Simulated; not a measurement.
# How the atoms sit in LuAsO₄

LuAsO₄, tetragonal, space group I4₁/amd (No. 141), with a = 6.991 Å and c = 6.273 Å. This is the relaxed structure, by PBE with D3(BJ) dispersion.

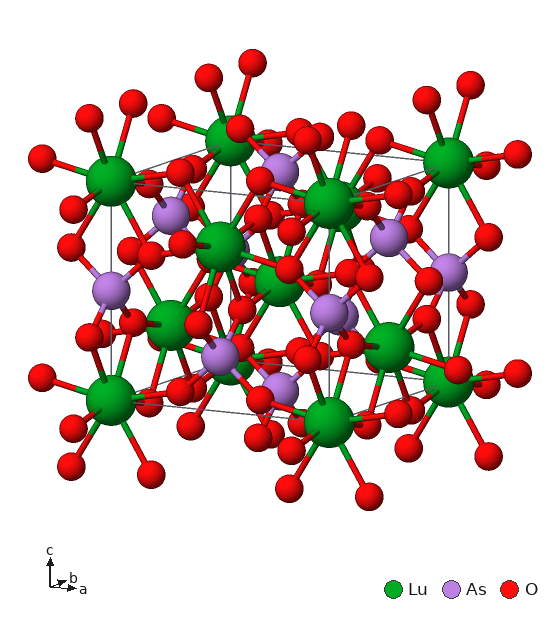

Thin lines mark the conventional cell. Atoms beyond the cell are drawn where they complete the neighbours of those inside.

**How many O atoms surround each Lu, and how far away?** Eight O, four at 2.26 Å and four at 2.39 Å.

**How many O atoms surround each As, and how are they arranged?** Four O, at the corners of a distorted tetrahedron, 1.70 Å away.

**And seen from O: to which atoms is it bound?** To one As and two Lu.

Measured cost: 27 s on 4 threads of Arm Neoverse V2, shared host (cell relaxation, PBE+D3(BJ), LuAsO4, 12 atoms, k-mesh 4×4×4, cutoff 420 eV).
